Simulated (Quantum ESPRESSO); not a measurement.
# Dielectric function and optical constants of HfS2, part 3 of 3

Wanted: where HfS2 starts to absorb, how strongly, and its refractive index.

Quantum ESPRESSO 7.5; DFT, PBE, plane waves with norm-conserving potentials (PseudoDojo), scalar-relativistic, independent-particle optical response without local fields and without the non-local commutator.

So far. Step 2 (Ground state): There is a gap, 1.26 eV on this mesh (points off the mesh can give less), so no carriers' term is needed.

## 5. Dielectric function

With the density converged, the vertical transitions are summed over the zone.

This step: DFT, PBE, plane waves with norm-conserving potentials (PseudoDojo), scalar-relativistic, independent-particle optical response without local fields and without the non-local commutator (Quantum ESPRESSO 7.5).

Contents of epsilon.in:

```
&inputpp
  prefix = 'x'
  outdir = './tmp'
  calculation = 'eps'
/
&energy_grid
  smeartype = 'gauss'
  intersmear = 0.2
  wmin = 0.0
  wmax = 22
  nw = 500
/
```

On the command line:

```sh
> mpirun -n 4 epsilon.x -nk 4 -in epsilon.in
```

The program printed:

```text
[banner, memory and clock lines left out]

     Broadcasting variables...

     IMPORTANT: XC functional enforced from input :
     Exchange-correlation= PBE
                           (   1   4   3   4   0   0   0)
     Any further DFT definition will be discarded

     G-vector sticks info

     Fermi energy [eV] is:  6.71312
     The system is a dielectric...
     metallic system: redefining wmin =     0.000000

     Performing eps calculation...

     xx,yy,zz plasmon frequences [eV] are:    18.554494749   18.554494799   18.462099070
```

Elapsed: 1.7 s, on 4 MPI ranks of Arm Neoverse V2, shared host; peak memory 0.05 GiB; 6.3 s of CPU time.

Numbers from this step:

```
electronic dielectric constant ε∞, mean over x, y and z (by symmetry where fewer were run) : 10.30
main peak of Im epsilon, first axis                                                        : 2.485 eV
```

Some rows of epsi_x.dat:

```text
# energy grid [eV]     epsi_x  epsi_y  epsi_z
#
    0.176352705    0.034625806    0.034625806    0.015257734
    1.234468938    0.406330043    0.406330043    0.177364435
    2.292585170   14.226433111   14.226433111    4.431443531
    3.350701403   11.071029242   11.071029242    5.062654907
    4.408817635    4.487890654    4.487890654    3.742428677
    5.466933868    9.566466545    9.566466546    6.228424844
    6.525050100    9.144156503    9.144156504    6.603236018
    7.583166333    5.152388704    5.152388705    7.388047712
    8.641282565    5.127153994    5.127153995    8.964945770
    9.699398798    4.219336978    4.219336980    4.497708809
   10.757515030    2.993287539    2.993287541    2.633874289
   11.815631263    2.808121534    2.808121536    2.298690891
   12.873747495    2.670474087    2.670474090    3.074227195
   13.931863727    2.253209243    2.253209247    2.788696321
   14.989979960    1.754906611    1.754906616    1.593626234
   16.048096192    1.176724716    1.176724722    1.150592907
   17.106212425    0.751690254    0.751690263    0.777623060
   18.164328657    0.434159236    0.434159248    0.573000251
   19.222444890    0.380358180    0.380358197    0.359156011
   20.280561122    0.266204359    0.266204384    0.284163946
   21.338677355    0.251611791    0.251611833    0.247751102
```

The Im ε has structure finer than the step of the table below, so its rows give means over 2 eV, whole bins alone (the curve runs from 0 to 22 eV). Peaks (eV: height): E ∥ x or y 2.5: 25.0, 3.2: 12.3, 6.3: 10.7; E ∥ z 2.5: 7.28, 3.4: 6.34, 6.0: 9.67, 6.7: 8.29, 8.8: 9.72, 13.5: 3.83.

Values under the direct gap are tails of Lorentzian lines. Table of Im ε by photon energy; means over each step:

```csv
photon energy (eV),E ∥ x or y,E ∥ z
2,8.25,2.80
4,5.97,4.03
6,9.03,7.02
8,5.46,7.68
10,3.72,4.07
12,2.38,2.55
14,2.15,2.50
16,1.11,1.07
18,0.472,0.568
20,0.296,0.291
```

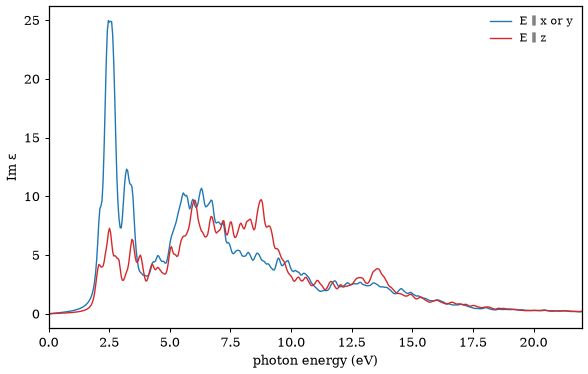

Im ε, plotted against photon energy.

Table of Re ε by photon energy:

```csv
photon energy (eV),E ∥ x or y,E ∥ z
0,11.5,7.88
1,12.6,8.37
2,21.4,11.5
3,3.89,5.81
4,3.40,5.45
5,7.75,7.97
6,2.88,5.45
7,-0.747,3.22
8,-0.815,1.78
9,-0.944,-1.92
10,-1.58,-2.37
11,-1.47,-0.730
12,-0.554,-0.196
13,-0.712,-0.556
14,-1.15,-1.97
15,-1.22,-1.37
16,-0.932,-0.911
17,-0.756,-0.755
18,-0.466,-0.496
19,-0.239,-0.338
20,-0.0880,-0.0944
21,0.0265,0.0353
22,0.152,0.183
```

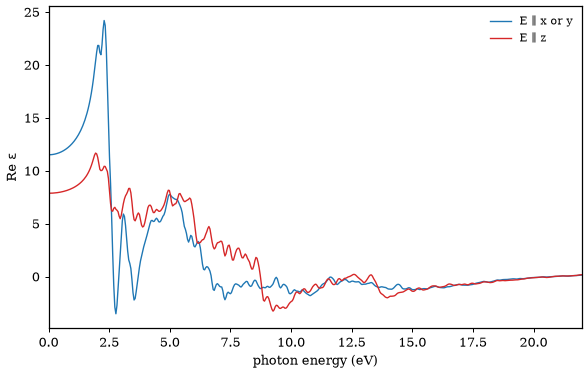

Re ε, plotted against photon energy.

The reflectivity at normal incidence has structure finer than the step of the table below, so its rows give means over 1 eV, whole bins alone (the curve runs from 0 to 22 eV). Peaks (eV: height): E ∥ x or y 2.7: 55.5, 3.5: 45.7, 7.3: 44.3, 10.8: 42.4, 16.6: 48.7, 17.5: 54.9, 18.3: 52.0; E ∥ z 9.8: 49.9, 14.3: 47.7, 15.7: 48.0, 17.3: 47.1, 17.8: 48.3, 18.3: 50.3, 19.4: 46.7.

Table of reflectivity at normal incidence by photon energy; means over each step:

```csv
photon energy (eV),E ∥ x or y (%),E ∥ z (%)
1,31.7,23.8
2,42.5,29.3
3,44.2,25.8
4,24.2,23.0
5,28.5,25.8
6,37.2,31.7
7,41.1,31.2
8,35.2,33.1
9,33.6,43.8
10,36.2,44.6
11,36.6,33.6
12,26.0,25.0
13,28.8,25.2
14,34.4,42.7
15,39.3,43.5
16,44.1,44.0
17,47.8,42.5
18,49.8,45.7
19,40.2,43.3
20,34.0,35.5
21,25.8,26.2
```

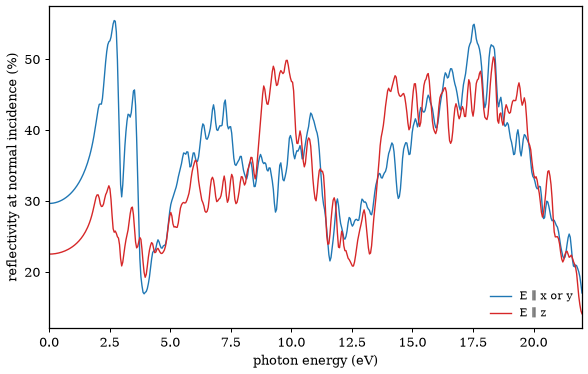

Reflectivity at normal incidence, plotted against photon energy.

Table of refractive index n and extinction k by photon energy:

```csv
photon energy (eV),"n, E ∥ x or y","k, E ∥ x or y","n, E ∥ z","k, E ∥ z"
0,3.39,0,2.81,0
2,4.66,0.548,3.42,0.492
4,2.01,0.805,2.41,0.596
6,2.53,1.88,2.87,1.67
8,1.45,1.70,2.17,1.71
10,1.13,1.69,0.901,1.78
12,0.953,1.21,1.05,1.14
14,0.808,1.34,0.781,1.61
16,0.530,1.10,0.531,1.09
18,0.334,0.760,0.360,0.791
20,0.325,0.440,0.320,0.444
22,0.434,0.189,0.484,0.226
```

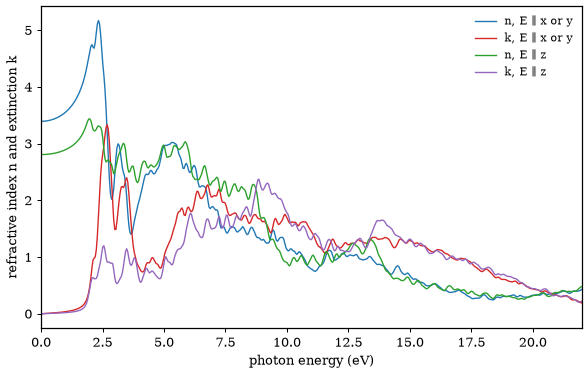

Refractive index n and extinction k against photon energy.

The loss function −Im 1/ε at q → 0 has structure finer than the step of the table below, so its rows give means over 1 eV, whole bins alone (the curve runs from 0 to 22 eV). Peaks (eV: height): E ∥ x or y 21.5: 4.69; E ∥ z 20.8: 4.64.

Values under the direct gap are tails of Lorentzian lines. Table of loss function −Im 1/ε at q → 0 by energy loss; means over each step:

```csv
energy loss (eV),E ∥ x or y,E ∥ z
1,0.00177,0.00182
2,0.0124,0.0230
3,0.0777,0.0668
4,0.147,0.0797
5,0.0741,0.0634
6,0.0925,0.0881
7,0.126,0.114
8,0.192,0.127
9,0.221,0.122
10,0.232,0.211
11,0.338,0.339
12,0.397,0.407
13,0.374,0.335
14,0.389,0.263
15,0.403,0.389
16,0.486,0.521
17,0.614,0.673
18,0.990,0.914
19,1.88,1.49
20,3.09,2.97
21,3.99,3.95
```

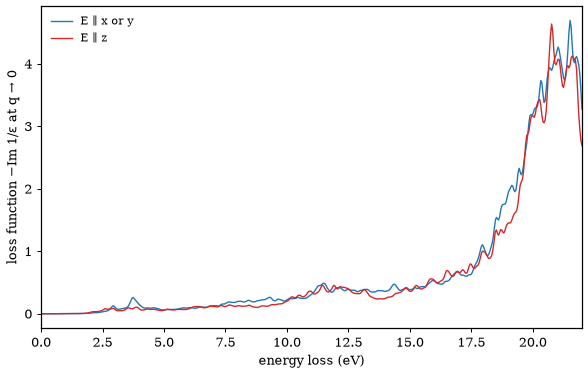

Loss function −Im 1/ε at q → 0 against energy loss.

From ε follow the optical constants at some laser and lamp lines:

```csv
wavelength (nm),n xy,k xy,R (%) xy,1/α xy,n z,k z,R (%) z,1/α z
1550,3.49,0.027,30.8,4.5 µm,2.86,0.014,23.2,8.5 µm
1064,3.63,0.049,32.2,1.7 µm,2.93,0.027,24.1,3.2 µm
800,3.89,0.101,35.0,630 nm,3.08,0.058,26.0,1.1 µm
633,4.57,0.431,41.5,117 nm,3.43,0.394,30.7,128 nm
532,5.16,1.687,49.4,25 nm,3.31,0.747,30.8,57 nm
405,2.82,1.546,33.5,21 nm,2.63,0.544,21.9,59 nm
308,2.06,0.784,17.4,31 nm,2.46,0.569,20.0,43 nm
```

Below the direct gap, k and the depth come from the tails of the Lorentzian lines, not from transitions.

Rows near the edge hang on the gap, which this functional as a rule makes too small, and phonon-assisted absorption is left out.

## 6. What came out

```
electronic dielectric constant ε∞, mean over x, y and z (by symmetry where fewer were run) (independent particles) : 10.3
main peak of Im epsilon, first axis                                                                                : 2.49 eV
```

In words: At this level (PBE, independent particles) HfS2 has a mean ε∞ = 10.3 and n = 3.49 at 1550 nm (E ∥ x), and Im ε peaks at 2.5 eV (E ∥ x). Distinct maxima of Im ε, read by a parabola through the highest points, lie at 2.49 eV (25), 3.23 eV (12), 5.56 eV (10) and 6.30 eV (11) for E ∥ x or y. The static values by axis are 11.51 (xy), 7.88 (z). Excitons and phonon-assisted transitions are missing, and so are local fields; PBE gaps are as a rule too small, which pulls the onset down and ε∞ up. Spin-orbit coupling is left out although heavy atoms are present. epsilon.x leaves out the commutator of the non-local potential, so its intensities are off, as a rule too high. The sum runs over mesh points, so small or evenly spaced maxima can still be ripples of the mesh. The mesh misses the corner K of the hexagonal zone, so gaps read from it can be too wide where band edges lie there.

[Machine, clock, banner and «Message from routine» lines are left out of the logs.]

[Logs are printed without paths, hosts, clocks, repeated set-up lines and the standing remarks that a program may print on its own settings, such as how far it seeks lower states.]

[Hosts, paths, dates, database ids (printed as entryN), source tags and the programs' standing remarks are cut or masked in the printed files.]
